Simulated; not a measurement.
# A failed many-body run on AlAs (F-43m)

What is wrong with this input for AlAs (F-43m)?

Method: G0W0 on PBE, plane waves, PAW; PAW set soft_1.

## 1. The structure

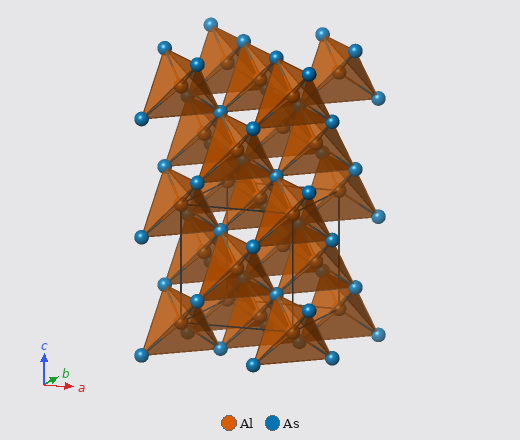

The starting structure, seen slightly off an axis (aluminium orange, arsenic blue). 1×1×2 cells are drawn. This picture shows the conventional cell, with its axes. Some periodic images of atoms are drawn too.

The cell and positions come from the Crystallography Open Database and are kept as given unless a step says otherwise.

## 2. First try

Contents of input.yaml:

```yaml
crystal:
  lattice:
    - [0.0, 2.8304, 2.8304]
    - [2.8304, 0.0, 2.8304]
    - [2.8304, 2.8304, 0.0]
  atoms:
    - { symbol: Al, position: [0.0, 0.0, 0.0] }
    - { symbol: As, position: [0.25, 0.25, 0.25] }
kpoints:
  mp_grid: { grid: [1, 1, 1] }
hamiltonian:
  xc: pbe
  pseudopotentials: { kind: paw, paw: { folder: soft_1 } }
scf:
  occupations: { method: fixed }
gw:
  n_empty_bands: 73
  ecut_chi: 80
  qp_bands: [v2, c2]
  qp_kpoints: band_edges
  screening: { model: contour_deformation }
```

Launch:

```bash
$ dft run input.yaml --threads 3 --pin off --max-ram 92160MiB --backend cuda --events-out ev --progress --plain --runs-dir out --devices 1 --max-vram 13GiB
```

Numbers of over 12 decimals in the logs are rounded to 6 here.

The program printed:

```text
GPUs: using 1 of 1 available (devices: 1).
Engine: dft, x86_64-unknown-linux-gnu
Pseudopotentials: kind: paw
Pseudopotential: Al, paw, valence charge 3, recommended cutoff 420 eV (normal), soft_1/Al.paw
Pseudopotential: As, paw, valence charge 15, recommended cutoff 420 eV (normal), soft_1/As.paw
Functional definition: PBE
  parameter kappa = 0.804
  parameter beta = 0.066725
  exchange = pbe_x(kappa = kappa, mu = beta*pi^2/3)
  correlation = pbe_c(beta = beta)
device memory: the entry about to start is reckoned to put 0.4 GiB on a device that reports 30.5 GiB free (of which the cap on the GPU budget leaves the run 13.0 GiB)
GPU FFT provider: cuFFT
GPU libraries: cuBLAS 13.8.2, cuFFT 12.4.0, cuSOLVER 12.3.4
Crystal: 2 atoms, lattice volume = 45.350 Å³
Basis set: ecut = 420 eV, 893 PW (Γ)
Bands: 13, of which v1, the nominal top of the filled ones, is band 9 counted from 1 (8 counted from 0)
Symmetry: 24 space group operations
Space group: F-43m (ITA 216), of the structure as read, at distance tolerance 3.6e-5 Å
k-points: 1
Non-local potential: Al, projectors of the file, l = 0: 2, l = 1: 2, l = 2: 1
Non-local potential: As, projectors of the file, l = 0: 2, l = 1: 2, l = 2: 3, l = 3: 1
PAW form: soft (Blöchl's): semilocal exchange-correlation on the pseudo side does not see the compensation charge
PAW one-centre angular grid: Al, 110 points (default); XC on 64 Gauss nodes
PAW one-centre angular grid: As, 590 points (default); XC on 64 Gauss nodes
Initial density: superposition of atomic densities (chi_scale 0.1, normalization cell, long waves kept (reshape's long-wave potential 0.00 eV rms))
Initial wavefunctions: pseudopotential atomic-orbital guess
GPU buffer pool allocated for 19683 grid points (all kernels)
GPU transforms: local potential and band sums: pruned to the plane-wave sphere, on 25×25×25
Functional: x = pbe(κ = 0.804, μ = 0.219515), c = pbe(β = 0.066725)
SCF iter   1: F=—  HF=-5381.764087 eV  |F-HF|=—  |Δ(HF+E_count)|=         —  Δρ=9.02e-2  dr2=5.86e0  ethr=3.10e-3  ⟨swp⟩=4.0  Hψ=64  notcnv=0
preconditioner: auto → none  [insulator: Δε(μ)=2.175 eV  Ē_g=6.971 eV  n_scr=14 (ndim 8)  ℏωp=15.6 eV  f_vac=0.000  ε∞_Penn≈6.0]
SCF iter   2: F=—  HF=-5380.309540 eV  |F-HF|=—  |Δ(HF+E_count)|=    1.45e0  Δρ=4.36e-2  dr2=6.17e-1  ethr=3.10e-3  ⟨swp⟩=3.0  Hψ=37  notcnv=0
SCF iter   3: F=—  HF=-5380.312736 eV  |F-HF|=—  |Δ(HF+E_count)|=   3.20e-3  Δρ=1.73e-2  dr2=1.08e-1  ethr=3.10e-3  ⟨swp⟩=2.0  Hψ=23  notcnv=0
SCF iter   4: F=—  HF=-5380.355103 eV  |F-HF|=—  |Δ(HF+E_count)|=   4.24e-2  Δρ=2.57e-3  dr2=1.94e-3  ethr=6.03e-4  ⟨swp⟩=2.0  Hψ=21  notcnv=0
SCF iter   5: F=—  HF=-5380.356993 eV  |F-HF|=—  |Δ(HF+E_count)|=   1.89e-3  Δρ=5.43e-4  dr2=6.61e-5  ethr=1.08e-5  ⟨swp⟩=4.0  Hψ=30  notcnv=0
SCF iter   6: F=—  HF=-5380.357107 eV  |F-HF|=—  |Δ(HF+E_count)|=   1.14e-4  Δρ=7.77e-5  dr2=1.14e-6  ethr=3.67e-7  ⟨swp⟩=2.0  Hψ=26  notcnv=0
SCF iter   7: F=-5380.357110 eV  HF=-5380.357110 eV  |F-HF|=6.73e-9  |Δ(HF+E_count)|=   3.41e-6  Δρ=1.13e-5  dr2=4.37e-8  ethr=5.56e-10  ⟨swp⟩=5.0  Hψ=71  notcnv=0
SCF 1 converged in 7 iterations: F = -5380.357110 eV  dr2 = 4.37e-8
[...]
device memory: the entry about to start is reckoned to put 0.4 GiB on a device that reports 27.2 GiB free (of which the cap on the GPU budget leaves the run 13.0 GiB)
NSCF: frozen V_eff on 1 k-points
[...]
device memory: the entry about to start is reckoned to put 0.5 GiB on a device that reports 27.0 GiB free (of which the cap on the GPU budget leaves the run 13.0 GiB)
NSCF: frozen V_eff on 1 k-points
G₀W₀ screening: q 1/1
G₀W₀ self-energy: k 1/1
device memory: the entry about to start is reckoned to put 0.3 GiB on a device that reports 25.9 GiB free (of which the cap on the GPU budget leaves the run 13.0 GiB)
NSCF: frozen V_eff on 1 k-points
device memory: the entry about to start is reckoned to put 0.3 GiB on a device that reports 25.7 GiB free (of which the cap on the GPU budget leaves the run 13.0 GiB)
NSCF: frozen V_eff on 1 k-points
device memory: the entry about to start is reckoned to put 0.3 GiB on a device that reports 25.7 GiB free (of which the cap on the GPU budget leaves the run 13.0 GiB)
NSCF: frozen V_eff on 1 k-points
device memory: the entry about to start is reckoned to put 0.3 GiB on a device that reports 25.7 GiB free (of which the cap on the GPU budget leaves the run 13.0 GiB)
NSCF: frozen V_eff on 1 k-points
SCF converged after 7 iterations
Free energy (F): -5380.357110 eV
Harris-Foulkes:  -5380.357110 eV  (|F-HF|=6.73e-9)
Internal energy: -5380.357110 eV  (E = F + TS)
E sigma→0 (E₀):  -5380.357110 eV
Fermi energy:    7.250082 eV
--- Per-component energies (eV) ---
  E_band       = -219.463779
  E_kinetic    = 144.640214
  E_local      = -2422.531278  (includes V_loc(G=0)·N_el)
  E_nonlocal   = -385.403150
  E_hartree    = 1336.283423
  E_xc         = -111.192180
  E_vxc        = -107.204039  (∫ρ·V_xc dr)
  E_paw        = -2485.818075  (= ΣΔE_a)
  E_vpaw       = -121.527841  (= ΣTr[D̂ρ^β])
  E_aug_tail   = -0.000005  (compensation charges beyond the density's cutoff)
  E_ewald      = -1456.336059
  E_smearing   = -0.000000  (= −TS)
  E_closure    = 0.000000  (closes the sum)
  Σ components = -5380.357110   (vs F -5380.357110, Δ=0.00e0)
--- Band table (eV) ---
  k-point 0: bands = [... 5 lower, -4.5754, 7.2501, 7.2501, 7.2501, 9.2179, 10.9258, 10.9258, 10.9258]
--- G₀W₀: contour deformation, 6 samples at zero and on the imaginary axis and 1 off it, 1 q-point, 73 empty bands' worth ---
  eigenvalues of the whole cell's RPA ε∞ on this k-mesh (on a slab, of 1 + 4πα/V) = 105.8257, 105.8257, 105.8257; static W/v taken at q = 0 is 0.009450
  bands read: the sum over 82 bands ends inside a degenerate multiplet in 1 slot, whose members it reads at an even weight; the widest, k=0: bands 82 to 84 (counted from 1) at 1/3 each
  gw.qp_kpoints: band_edges: 1 of 1 stored k-point solved, in 1 pass; an edge of the gap read off the rows below is read off those points alone
    ik  band        ε_KS         Σx   Σc(E_QP)       V_xc       Z   E_QP_lin       E_QP  E_QP is
     0     8      7.2501   -19.2516     5.0691   -13.9604  0.7731     7.0277     7.0281  root
     0     9      7.2501   -19.2516     5.0691   -13.9604  0.7731     7.0277     7.0281  root
     0    10      9.2179    -7.4619    -6.5112   -13.7270  0.7868     8.9719     8.9717  root
     0    11     10.9258    -4.6253    -6.6329   -10.5122  0.7808    10.1870    10.1798  root
```

Run time: 4.5 s. Hardware: 1 × NVIDIA H100 80GB HBM3 (shared by 6 runs) with 3 threads of AMD EPYC 7R13 (Zen 3), shared host; peak memory 1 GiB.

**What went wrong?**

The run ended normally, though the input holds a fault or crude settings.

The fault: G0W0 on a mesh far too coarse. So few points can't sample the density or the screening, and the band edges may lie elsewhere in the zone.

It printed a gap of 1.94 eV, which is an artefact of the settings.

## 3. A better input

G0W0 replaces the xc potential by the self-energy, built once from these orbitals. Only a window of levels is corrected, while the sums run over the empty bands that the input names. This step takes PAW set soft_1 files.

input.yaml: that of step 2 with these lines changed.

```diff
@@ -9,3 +9,3 @@
 kpoints:
-  mp_grid: { grid: [1, 1, 1] }
+  mp_grid: { grid: [6, 6, 6] }
 hamiltonian:
@@ -16,4 +16,4 @@
 gw:
-  n_empty_bands: 73
-  ecut_chi: 80
+  n_empty_bands: 135
+  ecut_chi: 120
   qp_bands: [v2, c2]
```

The program printed:

```text
GPUs: using 1 of 1 available (devices: 1).
[...]
GPU FFT provider: cuFFT
GPU libraries: cuBLAS 13.8.2, cuFFT 12.4.0, cuSOLVER 12.3.4
Crystal: 2 atoms, lattice volume = 45.350 Å³
Basis set: ecut = 420 eV, 893 PW (Γ)
Bands: 13, of which v1, the nominal top of the filled ones, is band 9 counted from 1 (8 counted from 0)
[... 1 set-up line as in the run before ...]
[...]
k-points: 16 of 216 (time reversal used)
[...]
GPU buffer pool allocated for 19683 grid points (all kernels)
[...]
SCF iter   1: F=—  HF=-5394.730708 eV  |F-HF|=—  |Δ(HF+E_count)|=         —  Δρ=3.67e-2  dr2=6.87e-1  ethr=3.10e-3  ⟨swp⟩=4.0  Hψ=1075  notcnv=0  defer=24
[...]
SCF iter   7: F=-5394.599630 eV  HF=-5394.599630 eV  |F-HF|=4.75e-10  |Δ(HF+E_count)|=   1.85e-7  Δρ=1.63e-6  dr2=1.32e-9  ethr=5.56e-10  ⟨swp⟩=4.6  Hψ=893  notcnv=0
SCF 1 converged in 7 iterations: F = -5394.599630 eV  dr2 = 1.32e-9
[...]
0     8      6.1150   -15.7604     1.1855   -13.9383  0.7700     5.4737     5.4783  root
     0     9      6.1150   -15.7604     1.1855   -13.9383  0.7700     5.4737     5.4783  root
     0    10      8.1705    -9.6608    -3.8530   -13.8774  0.7831     8.5354     8.5340  root
     0    11     10.4150    -6.6754    -4.3157   -11.2063  0.7642    10.6309    10.6301  root
     1     8      5.8533   -15.6525     1.2580   -13.7492  0.7678     5.2031     5.2081  root
     1     9      5.8533   -15.6525     1.2580   -13.7492  0.7678     5.2031     5.2081  root
     1    10      8.9453    -8.5108    -3.9522   -12.7489  0.7779     9.2322     9.2312  root
     1    11     10.8499    -6.6583    -4.4595   -11.3340  0.7579    11.0669    11.0661  root
[...]
12     8      3.9487   -15.3626     2.0159   -12.6169  0.7458     3.2088     3.2190  root
    12     9      3.9487   -15.3626     2.0159   -12.6169  0.7458     3.2088     3.2190  root
    12    10      7.5569    -5.5225    -3.6077    -9.1299  0.7895     7.5566     7.5566  root
    12    11      8.4168    -6.5275    -3.6920   -10.3137  0.7861     8.5111     8.5109  root
[key lines of the parts left out:]
SCF converged after 7 iterations
Free energy (F): -5394.599630 eV
Fermi energy:    6.114961 eV
```

Wall time 17 s (1 × NVIDIA H100 80GB HBM3 (shared by 6 runs) with 3 threads); peak memory 1.1 GiB.

Numbers from this step:

- bands summed: 144
- RPA ε∞ on this mesh (eigenvalues): 10.13, 10.13, 10.13
- plane waves in the screening matrix: 137
- q-points in the mesh: 216
- G0W0 gap on the mesh: 2.078 eV
- k of the valence top: 0, 0, 0
- k of the conduction bottom: 0, -0.5, -0.5
- starting gap on the mesh: 1.442 eV
- Z at the valence top: 0.7700
- Z at the conduction bottom: 0.7895
- least direct G0W0 gap on the computed points: 3.056 eV

The gap on the mesh goes from 1.44 eV to 2.08 eV, a correction of +0.64 eV. Between the two edge states, bare exchange in place of the xc potential would open the gap by 5.43 eV, and correlation takes back 4.79 eV.

## 4. Summary of results

```yaml
first_try: converged after 4.5 s
better_run: G0W0 gap on the mesh 2.08 eV (6×6×6 mesh, 135 empty bands, screening to 120 eV, PAW set soft_1 files)
```

In words: The second run differs in: mesh, empty bands and screening cutoff (eV). Bands and cutoff are finite, so the gap is not at the basis limit. The miss can reach some tenths of an eV and take either sign; the mesh is an error of its own. The many-body steps are scalar-relativistic: spin-orbit coupling is not in them.

[Paths, hosts, dates, memory and timing lines, banners, echoed tables and standing remarks are left out of the program output.]

[Logs are printed without paths, hosts, clocks, repeated set-up lines and the standing remarks that a program may print on its own settings, such as how far it seeks lower states.]

[Runs of the session that timed out or met a known fault of the program may be left out.]

[Cells called generated may have been cut or substituted from an entry of the Crystallography Open Database or the Materials Project.]

[Hosts, paths, dates, database ids (printed as entryN), source tags and the programs' standing remarks are cut or masked in the printed files.]
